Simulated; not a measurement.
# ZrVF6: unfolded bands

Aim: the bands of ZrVF6 unfolded onto the small cell's zone, to see what the superstructure does to them.

Program: an electronic-structure code. Level of theory: DFT, LDA+U, plane-wave PAW, default files, scalar-relativistic. Results are calculated unless marked as measured.

### Step 1. Starting point

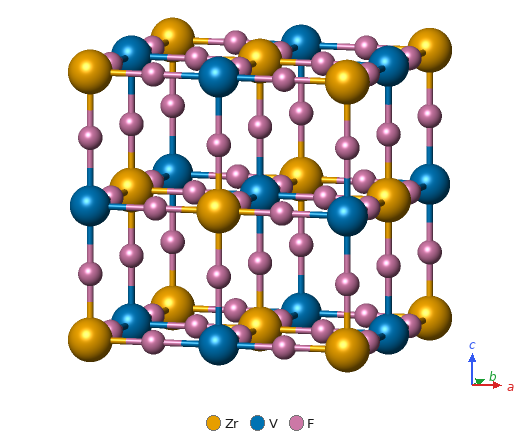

The starting structure, seen slightly off an axis (zirconium orange, vanadium blue, fluorine pink). This picture shows the conventional cell, with its axes. Some periodic images of atoms are drawn too.

### Step 2. Unfolding onto the small cell

The supercell folds the bands of 2 small cells together. Projecting each state on the small cell's wave vectors undoes that and gives the initial-state part of what angle-resolved photoemission maps, without matrix elements.

File input.yaml:

```yaml
crystal:
  lattice:
    - [0.0, 4.0605, 4.0605]
    - [4.0605, 0.0, 4.0605]
    - [4.0605, 4.0605, 0.0]
  atoms:
    - { symbol: Zr, position: [0.0, 0.0, 0.0] }
    - { symbol: V, position: [0.5, 0.5, 0.5], spin: 2.0 }
    - { symbol: F, position: [0.75425, 0.75425, 0.24575] }
    - { symbol: F, position: [0.24575, 0.24575, 0.75425] }
    - { symbol: F, position: [0.75425, 0.24575, 0.24575] }
    - { symbol: F, position: [0.75425, 0.24575, 0.75425] }
    - { symbol: F, position: [0.24575, 0.75425, 0.75425] }
    - { symbol: F, position: [0.24575, 0.75425, 0.24575] }
magnetization:
  spin_polarized: true
kpoints:
  mp_grid: { grid: [6, 6, 6] }
  band_path:
    path:
      - [[0.0, 0.0, 0.0], [0.5, 0.0, 0.5], [0.625, 0.25, 0.625]]
      - [[0.375, 0.375, 0.75], [0.0, 0.0, 0.0], [0.5, 0.5, 0.5], [0.5, 0.25, 0.75], [0.5, 0.0, 0.5]]
    npoints: 8
scf:
  occupations: { method: fermi_dirac, width: 0.02 }
  n_extra_bands: 10
hamiltonian:
  xc: lda
  pseudopotentials: { kind: paw }
  hubbard: [{ species: V, l: d, u_eff: 3.25 }]
output:
  forces: true
  stress: true
  dos:
    projected: true
    de: 0.05
    e_range: [-30, 12]
    nscf_kmesh: { grid: [8, 8, 8] }
  fatbands: true
  eigenstates:
    kpoints:
      - [0.0, 0.0, 0.0]
      - [0.0625, 0.0, 0.0625]
      - [0.125, 0.0, 0.125]
      - [0.1875, 0.0, 0.1875]
      - [0.25, 0.0, 0.25]
      - [0.3125, 0.0, 0.3125]
      # [... 45 more points ...]
      - [-0.375, -0.375, 0.0]
      - [-0.4375, -0.4375, 0.0]
    e_range: [-12.0, 8.0]
    unfold: { supercell_matrix: [[0, 1, 1], [1, 0, 1], [1, 1, 0]] }
```

On the command line:

```sh
> dft run input.yaml --threads 4 --pin off --max-ram 8192MiB --backend cpu --events-out ev --progress --plain --runs-dir out
```

Numbers of over 12 decimals in the logs are rounded to 6 here.

The log of the run:

```text
Zr: projections on atomic orbitals take those of the free atom [Ar 3d10] 4s2 4p6 4d2 5s2, of charge +0.00 (hamiltonian.pseudopotentials.projection_atoms); the dataset's partial waves leave at most 4.4e-6 of an orbital's norm unspanned inside its sphere
V: projections on atomic orbitals take those of the free atom [Ne] 3s2 3p6 3d3 4s2, of charge +0.00 (hamiltonian.pseudopotentials.projection_atoms); the dataset's partial waves leave at most 5.8e-7 of an orbital's norm unspanned inside its sphere
F: projections on atomic orbitals take those of the free atom [He] 2s2 2p5, of charge +0.00 (hamiltonian.pseudopotentials.projection_atoms); the dataset's partial waves leave at most 1.6e-8 of an orbital's norm unspanned inside its sphere
scf.n_extra_bands = 10 over 34 filled bands (N_el = 67.0): the run solves 44 bands
Engine: dft, x86_64-unknown-linux-gnu
Pseudopotentials: kind: paw
Pseudopotential: Zr, paw, valence charge 12, recommended cutoff 420 eV (normal), Zr.paw
Pseudopotential: V, paw, valence charge 13, recommended cutoff 420 eV (normal), V.paw
Pseudopotential: F, paw, valence charge 7, recommended cutoff 420 eV (normal), F.paw
Functional definition: SPW92
  exchange = slater_x
  correlation = pw_c
Crystal: 8 atoms, lattice volume = 133.896 Å³
Basis set: ecut = 420 eV, 2685 PW (Γ)
Bands: 44, of which v1, the nominal top of the filled ones, is band 34 counted from 1 (33 counted from 0)
Symmetry: 48 space group operations
Space group: Fm-3m (ITA 225), of the structure as read, at distance tolerance 5.1e-5 Å
Magnetic group: BNS 225.116 (UNI 1618), of the structure as read, at distance tolerance 5.1e-5 Å
k-points: 16 of 216
Non-local potential: Zr, projectors of the file, l = 0: 3, l = 1: 2, l = 2: 2, l = 3: 2
Non-local potential: V, projectors of the file, l = 0: 3, l = 1: 2, l = 2: 3, l = 3: 1
Non-local potential: F, projectors of the file, l = 0: 2, l = 1: 2, l = 2: 1
PAW form: soft (Blöchl's): semilocal exchange-correlation on the pseudo side does not see the compensation charge
PAW frozen core: Zr, regenerated for the run's functional, and the local potential with it (the file was generated under x = pbe(κ = 0.804, μ = 0.219515), c = pbe(β = 0.066725))
PAW frozen core: V, regenerated for the run's functional, and the local potential with it (the file was generated under x = pbe(κ = 0.804, μ = 0.219515), c = pbe(β = 0.066725))
PAW frozen core: F, regenerated for the run's functional, and the local potential with it (the file was generated under x = pbe(κ = 0.804, μ = 0.219515), c = pbe(β = 0.066725))
PAW one-centre angular grid: Zr, 590 points (default); XC on 64 Gauss nodes
PAW one-centre angular grid: V, 590 points (default); XC on 64 Gauss nodes
PAW one-centre angular grid: F, 110 points (default); XC on 64 Gauss nodes
Initial density: superposition of atomic densities (chi_scale 0.1, normalization cell, long waves kept (reshape's long-wave potential 0.01 eV rms))
Starting moments: Σ|m| = 2 μB on 1 of 8 sites
Initial wavefunctions: pseudopotential atomic-orbital guess
Functional: x = slater, c = lda
SCF iter   1: F=—  HF=-11715.383889 eV  |F-HF|=—  |Δ(HF+E_count)|=         —  Δρ=1.19e-1 (↑1.19e-1 ↓6.95e-2)  dr2=4.95e1  dr2_m=1.41e0  M=3.000 μB ∫|m|=3.427 μB  β_m=1.00  ethr=3.10e-3  ⟨swp⟩=6.1  Hψ=5117  notcnv=0
preconditioner: auto → Resta (q_TF=auto, 2.431 Å⁻¹)  ε∞=5.0  [insulator: Δε(μ)=0.330 eV  Ē_g=11.525 eV  σ=0.020 eV  W_gap=0.59  n_scr=26 (ndim 8)  ℏωp=22.9 eV  f_vac=0.214  D(μ)=2.61/eV (n_scr^D=14)  ε∞_Penn≈5.0]
spin=Collinear: Resta preconditioning applied to the charge; magnetization (m = ρ↑ − ρ↓) channel mixes plain (no charge-response kernel on spin).
SCF iter   2: F=—  HF=-11707.906217 eV  |F-HF|=—  |Δ(HF+E_count)|=    7.48e0  Δρ=2.71e-2 (↑2.71e-2 ↓1.72e-2)  dr2=2.69e0  dr2_m=1.22e-1  M=3.000 μB ∫|m|=3.159 μB  β_m=1.00  ethr=3.10e-3  ⟨swp⟩=3.4  Hψ=3253  notcnv=0  defer=115
SCF iter   3: F=—  HF=-11708.109701 eV  |F-HF|=—  |Δ(HF+E_count)|=   2.03e-1  Δρ=1.62e-2 (↑1.62e-2 ↓1.19e-2)  dr2=1.27e0  dr2_m=1.45e-2  M=3.000 μB ∫|m|=3.133 μB  β_m=1.00  ethr=3.10e-3  ⟨swp⟩=2.4  Hψ=1767  notcnv=0  defer=115
SCF iter   4: F=—  HF=-11708.029905 eV  |F-HF|=—  |Δ(HF+E_count)|=   7.98e-2  Δρ=7.19e-3 (↑7.19e-3 ↓4.20e-3)  dr2=1.16e-1  dr2_m=8.34e-3  M=3.000 μB ∫|m|=3.106 μB  β_m=0.30  ethr=1.89e-3  ⟨swp⟩=3.3  Hψ=3163  notcnv=0  defer=110
Mixer restart at iter 4: flushing history
spin-set hold released at iteration 4 (site moments contracting): the magnetisation degrees of freedom join the quasi-Newton model from the next iteration; the mixer history was flushed
SCF iter   5: F=—  HF=-11708.196435 eV  |F-HF|=—  |Δ(HF+E_count)|=   1.67e-1  Δρ=4.70e-3 (↑4.70e-3 ↓2.91e-3)  dr2=7.04e-2  dr2_m=3.20e-3  M=3.000 μB ∫|m|=3.099 μB  β_m=0.65  ethr=1.73e-4  ⟨swp⟩=2.2  Hψ=1776  notcnv=0  defer=107
SCF iter   6: F=—  HF=-11708.372282 eV  |F-HF|=—  |Δ(HF+E_count)|=   1.76e-1  Δρ=1.25e-3 (↑1.20e-3 ↓1.25e-3)  dr2=1.04e-2  dr2_m=6.91e-5  M=3.000 μB ∫|m|=3.080 μB  β_m=0.66  ethr=1.05e-4  ⟨swp⟩=3.8  Hψ=2536  notcnv=0  defer=107
SCF iter   7: F=—  HF=-11708.373688 eV  |F-HF|=—  |Δ(HF+E_count)|=   1.41e-3  Δρ=5.37e-4 (↑5.37e-4 ↓4.87e-4)  dr2=3.79e-3  dr2_m=1.34e-5  M=3.000 μB ∫|m|=3.079 μB  β_m=0.83  ethr=1.56e-5  ⟨swp⟩=2.9  Hψ=2388  notcnv=0  defer=107
SCF iter   8: F=—  HF=-11708.376284 eV  |F-HF|=—  |Δ(HF+E_count)|=   2.60e-3  Δρ=4.83e-4 (↑4.83e-4 ↓3.55e-4)  dr2=7.84e-4  dr2_m=2.05e-5  M=3.000 μB ∫|m|=3.078 μB  β_m=0.72  ethr=5.65e-6  ⟨swp⟩=2.1  Hψ=2114  notcnv=0  defer=107
SCF iter   9: F=—  HF=-11708.376561 eV  |F-HF|=—  |Δ(HF+E_count)|=   2.77e-4  Δρ=7.25e-5 (↑7.25e-5 ↓6.36e-5)  dr2=2.66e-5  dr2_m=1.77e-6  M=3.000 μB ∫|m|=3.078 μB  β_m=0.80  ethr=1.17e-6  ⟨swp⟩=2.1  Hψ=2540  notcnv=0  defer=107
SCF iter  10: F=—  HF=-11708.376649 eV  |F-HF|=—  |Δ(HF+E_count)|=   8.80e-5  Δρ=2.39e-5 (↑2.31e-5 ↓2.39e-5)  dr2=2.45e-6  dr2_m=1.76e-7  M=3.000 μB ∫|m|=3.078 μB  β_m=0.90  ethr=3.96e-8  ⟨swp⟩=2.2  Hψ=1947  notcnv=0  defer=107
SCF iter  11: F=—  HF=-11708.376664 eV  |F-HF|=—  |Δ(HF+E_count)|=   1.48e-5  Δρ=6.61e-6 (↑6.61e-6 ↓5.28e-6)  dr2=2.41e-7  dr2_m=4.35e-9  M=3.000 μB ∫|m|=3.078 μB  β_m=0.95  ethr=3.66e-9  ⟨swp⟩=2.0  Hψ=1746  notcnv=0  defer=107
SCF iter  12: F=-11708.376665 eV  HF=-11708.376665 eV  |F-HF|=2.04e-8  |Δ(HF+E_count)|=   1.19e-6  Δρ=2.81e-6 (↑2.81e-6 ↓1.11e-6)  dr2=1.55e-8  dr2_m=1.45e-9  M=3.000 μB ∫|m|=3.078 μB  ethr=1.49e-10  ⟨swp⟩=11.0  Hψ=5781  notcnv=0
SCF 1 converged in 12 iterations: F = -11708.376665 eV  dr2 = 1.55e-8
  greatest PAW one-centre occupation: 0.999 electrons in one spin orbital (limit 2), on the V atom at site 1 (counted from 0), in its partial waves of l = 0
NSCF: frozen V_eff on 50 k-points
NSCF: frozen V_eff on 29 k-points
[...]
SCF converged after 12 iterations
Magnetization: 3.0000 μB (35.0000 up, 32.0000 down)
Absolute magnetization: 3.0799 μB (∫|ρ↑−ρ↓|, with the PAW one-centre terms)
Spin contamination: 0.0041 ħ² per cell (⟨S²⟩ above its minimum at these occupations)
Per-site moments (μB) at R_I (Å): [(0.021438, 0.823241), (2.218612, 0.851715), (0.00390801, 0.823241), (0.00390801, 0.823241), (0.00390801, 0.823241), (0.00390801, 0.823241), (0.00390801, 0.823241), (0.00390801, 0.823241)]
Free energy (F): -11708.376665 eV
Harris-Foulkes:  -11708.376665 eV  (|F-HF|=2.04e-8)
Internal energy: -11708.376665 eV  (E = F + TS)
E sigma→0 (E₀):  -11708.376665 eV
Fermi energy:    5.221022 eV
--- Per-component energies (eV) ---
  E_band       = -840.079680
  E_kinetic    = 1896.874140
  E_local      = -7364.051255  (includes V_loc(G=0)·N_el)
  E_nonlocal   = 499.776824
  E_hartree    = 2887.069859
  E_xc         = -753.010592
  E_vxc        = -955.074882  (∫ρ·V_xc dr)
  E_hubbard    = 0.812020  (on-site DFT+U / exact-exchange correction)
  E_vhub       = -4.003086  (the Hubbard potential's part of the band-sum identity)
  E_paw        = -5038.779427  (= ΣΔE_a)
  E_vpaw       = -687.750737  (= ΣTr[D̂ρ^β])
  E_aug_tail   = 0.012424  (compensation charges beyond the density's cutoff)
  E_ewald      = -3838.476718
  E_core_change = 1.396061  (= ΣΔE_core)
  E_smearing   = -0.000000  (= −TS)
  E_closure    = -0.000000  (closes the sum)
  Σ components = -11708.376665   (vs F -11708.376665, Δ=0.00e0)
--- Forces (eV/Å), atoms counted from 1 ---
  atom   1  Zr    -0.00000000     0.00000000     0.00000000
  atom   2  V      0.00000000     0.00000000    -0.00000000
  atom   3  F      0.00000000     0.00000000    -0.19651323
  atom   4  F      0.00000000    -0.00000000     0.19651323
  atom   5  F      0.19651323    -0.00000000     0.00000000
  atom   6  F     -0.00000000    -0.19651323     0.00000000
  atom   7  F     -0.19651323     0.00000000     0.00000000
  atom   8  F      0.00000000     0.19651323     0.00000000
  max |Σ_I F_I| component: 5.46e-17 eV/Å
--- Stress (GPa, compression-positive) ---
       -1.939065      -0.000000      -0.000000
       -0.000000      -1.939065      -0.000000
       -0.000000       0.000000      -1.939065
  P = ⅓ Tr σ = -1.9391 GPa (-19.391 kbar)
--- Band table (eV; the first three rows and the last of 32) ---
  k-point 0 ↑: bands = [... 30 lower, -0.4593, -0.4593, 3.4077, 3.4077, 3.4077, 7.0147, 7.0307, 7.0307, ... 6 higher]
  k-point 1 ↑: bands = [... 30 lower, -0.5182, -0.4988, 3.4884, 3.4957, 3.4957, 6.9688, 6.9905, 6.9905, ... 6 higher]
  k-point 2 ↑: bands = [... 30 lower, -0.6744, -0.6017, 3.6505, 3.6688, 3.6688, 6.8401, 6.9056, 6.9056, ... 6 higher]
  k-point 15 ↓: bands = [... 30 lower, -0.8280, -0.5436, 6.7477, 6.9311, 6.9878, 9.0816, 9.1551, 9.1700, ... 6 higher]
Occupation matrices written to <dir>
```

Elapsed: 12 s, on 4 threads of Intel Xeon Platinum 8559C (Emerald Rapids), shared host; peak memory 0.86 GiB.

Numbers from this step:

```
free energy                                    : -11708.3767 eV
Fermi energy                                   : 5.221 eV
magnetization                                  : 3.000 μB
absolute magnetization                         : 3.080 μB
site moments                                   : 0.02144, 2.219, 0.003908, 0.003908, 0.003908, 0.003908, 0.003908, 0.003908 μB
symmetry operations                            : 48
pressure                                       : -1.939 GPa
gap on the k-mesh                              : 2.771 eV
zero of energy                                 : valence-band maximum
share of occupied states in no projected shell : 0.0033 of the occupied states in the window
gap on the path                                : 2.771 eV
least direct gap on the path                   : 2.810 eV
valence top on path                            : 0 eV
```

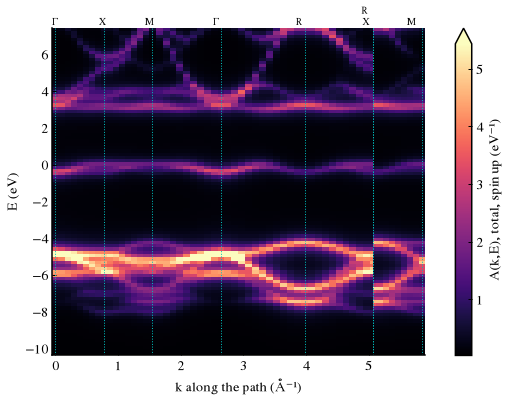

A(k,E), total, spin up over k along the path and E. Zero: valence-band maximum.

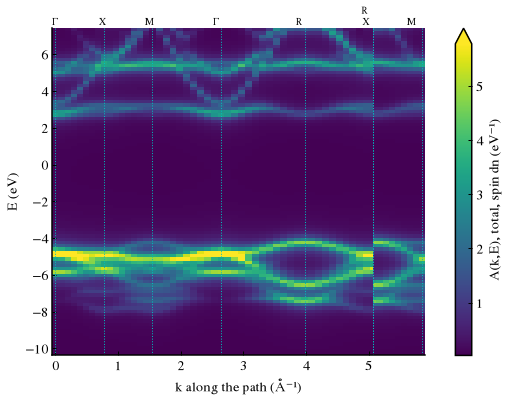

A(k,E), total, spin dn over k along the path and E. Zero: valence-band maximum.

The electronic bands at the labelled points (eV, zero at the valence-band maximum; # counts the bands kept):

```
    point  up #19  up #20  up #21  up #22  down #19  down #20  down #21  down #22
        Γ   -0.41   -0.41   -0.41    3.20      2.77      2.77      2.77      3.33
        X   -0.39    0.00    0.00    3.13      2.81      3.17      3.17      5.06
        U   -0.23   -0.03   -0.02    3.09      2.94      3.13      3.15      5.33
jump to K   -0.23   -0.03   -0.02    3.09      2.94      3.13      3.15      5.33
        Γ   -0.41   -0.41   -0.41    3.20      2.77      2.77      2.77      3.33
        L   -0.08   -0.06   -0.06    2.96      3.01      3.09      3.09      5.26
        W   -0.13   -0.13    0.00    3.10      3.03      3.03      3.17      5.34
        X   -0.39    0.00    0.00    3.13      2.81      3.17      3.17      5.06
```

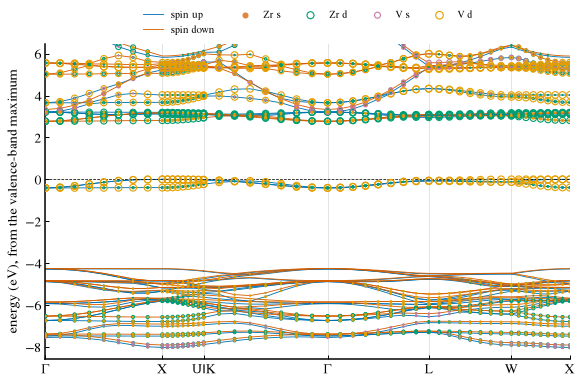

Electronic bands along the path; the two colours are the two spins; dots are coloured as in the legend, and their area grows with the weight.

Peaks of A(k,E) at the labelled points: for each region the eleven nearest the zero at most, each over 6 % of that point's highest, and the highest may be left out; weight and spread sum the levels within three half widths or 0.3 eV, so near peaks share levels. Peaks of the spectral function:

```
point  weight on  E (eV)  A (1/eV)  weight near the peak  rms spread of levels (eV)
    Γ      total    -5.9     9.714                 5.849                      0.037
    Γ      total   -4.86     19.14                 11.91                      0.038
    Γ      total   -0.42     3.515                 2.154                          0
    Γ      total    2.78     4.389                 5.056                      0.242
    Γ      total    3.24     5.275                  6.63                      0.334
    Γ      total    5.02     3.071                 2.534                      0.251
    Γ      total    5.54     1.723                 2.534                      0.251
    X      total   -7.96     1.689                 1.062                      0.149
    X      total   -6.96     2.049                 1.119                      0.145
    X      total   -5.76     11.35                  9.12                      0.211
    X      total   -4.92     11.08                 9.334                      0.189
    X      total   -0.36      1.56                 1.721                      0.194
    X      total   -0.02      1.92                 1.721                      0.194
    X      total    3.14     4.196                  3.81                      0.277
    X      total    3.66     2.087                 3.476                      0.314
    X      total    5.38     4.574                 5.959                      0.291
    X      total    5.82     4.313                 5.096                      0.244
    M      total   -7.92     2.162                 2.938                      0.256
    M      total   -7.44     3.759                 3.933                      0.364
    M      total   -6.82     3.947                 3.918                        0.3
    M      total   -5.74     6.739                  8.88                       0.27
    M      total    -5.2     9.546                 9.141                       0.27
    M      total   -4.28     3.833                 2.161                      0.155
    M      total       0     1.741                 1.279                      0.164
    M      total    3.16     4.459                  3.19                      0.173
    M      total       4     1.441                  0.84                      0.153
    M      total    5.44     3.963                 3.041                      0.127
    R      total   -7.44     9.175                 5.799                      0.058
    R      total   -6.66     8.003                 5.888                      0.104
    R      total   -4.28     9.582                 6.047                      0.071
    R      total   -0.42     1.414                 0.846                          0
    R      total     3.2     3.786                  3.37                      0.263
    R      total    5.56      3.67                 2.466                      0.168
    R      total    7.38     3.919                 3.519                      0.189
```

Edge weights, by row:

```
state (among the solved points)  E (eV)   k1   k2   k3  weight
                    valence top       0    0    0  0.5   0.503
                    valence top       0  0.5  0.5    0   0.497
              conduction bottom   2.771    0    0    0   0.729
              conduction bottom   2.771  0.5  0.5  0.5   0.271
```

The DOS has structure finer than the step of the table below, so its rows give means over 2.5 eV, whole bins alone (the curve runs from -28.6 to 6.43 eV). Peaks (eV: height): total -23.67: 41.2, -22.67: 40.6, -4.87: 26.0, 3.13: 27.4; F 2p -7.37: 10.1, -5.77: 15.9, -4.87: 25.6, -4.57: 13.2; V 3d -0.07: 12.8, 4.13: 3.33, 5.33: 19.0; Zr 4d -23.67: 2.62, 3.13: 21.6; Zr 5p* -5.77: 0.414, 3.03: 0.391, 5.83: 0.431, 6.13: 0.664.

* holds the states left over by the projection beside any projected weight of its own, shared among the starred shells. DOS against E, zero at the valence-band maximum; means over each step; 7 of 10 lines; values in states/eV/cell:

```
E (eV)  total     F 2p     V 3d   Zr 4d   Zr 5p*    V 4s    V 4p*
 -25.0  0.691   3.8e-4  0.00291  0.0449        0  0.0206  0.00116
 -22.5   4.11  0.00727   0.0310   0.110        0  0.0339   0.0114
 -20.0      0        0        0       0        0       0        0
 -17.5      0        0        0       0        0       0        0
 -15.0      0        0        0       0        0       0        0
 -12.5      0        0        0       0        0       0        0
 -10.0      0        0        0       0        0       0        0
  -7.5   3.69     3.06    0.102   0.393   0.0135  0.0495   0.0160
  -5.0   10.7     10.1    0.188   0.230   0.0897  0.0132   0.0349
  -2.5      0        0        0       0        0       0        0
   0.0   1.20    0.107     1.06  0.0286  0.00202  2.3e-4  0.00199
   2.5   2.50    0.389   0.0944    1.88   0.0412  0.0147   0.0411
   5.0   3.82    0.165     2.32   0.285    0.175   0.255    0.174
```

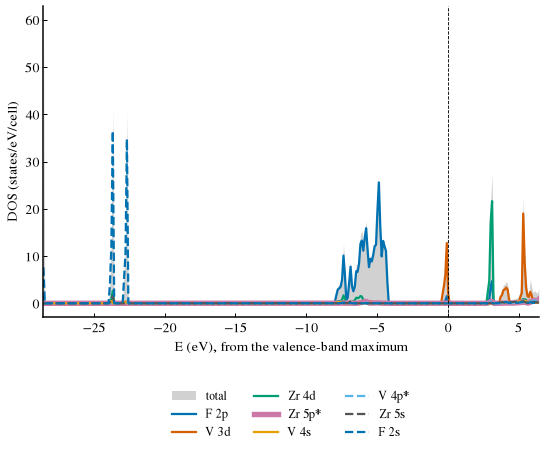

DOS against E.

Simulated valence spectra by photon energy, shown to 13 eV, since a deeper line would dwarf them at some energies; the 100 % can be that line's tail at the edge; this run's widths, added to any smearing of the DOS itself: Gaussian 0.45 eV, Lorentzian 0.05 eV plus 0.08 an eV of depth. The intensity by binding energy, zero at the valence-band maximum; values in % of the maximum within 13 eV:

```
binding energy (eV)  21.2 eV  150 eV  1486.7 eV  2984.3 eV  5414.7 eV
                  0     26.9    39.5       39.2       30.4       24.4
                  2     1.99    1.99       3.80       5.54       7.92
                  4     24.2    24.2       24.5       23.7       23.8
                  6     89.1    78.6       99.7       99.4       98.9
                  8     18.4    14.6       28.0       35.4       45.9
                 10     1.78    1.73       6.36       10.9       17.0
                 12        -   0.910       6.51       12.5       20.3
```

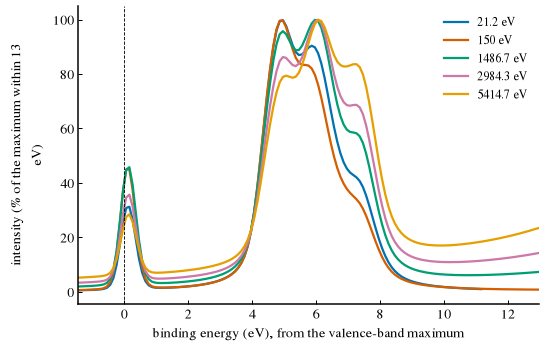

Intensity, plotted against binding energy.

(Part 1 of 2 ends here.)

[Logs are printed without paths, hosts, clocks, repeated set-up lines and the standing remarks that a program may print on its own settings, such as how far it seeks lower states.]

[Hosts, paths, dates, database ids (printed as entryN), source tags and the programs' standing remarks are cut or masked in the printed files.]

[Maps of the electrostatic potential energy from the program leave out the sawtooth potential of an applied field or a dipole correction, so their vacuum need not be flat; work functions include it.]
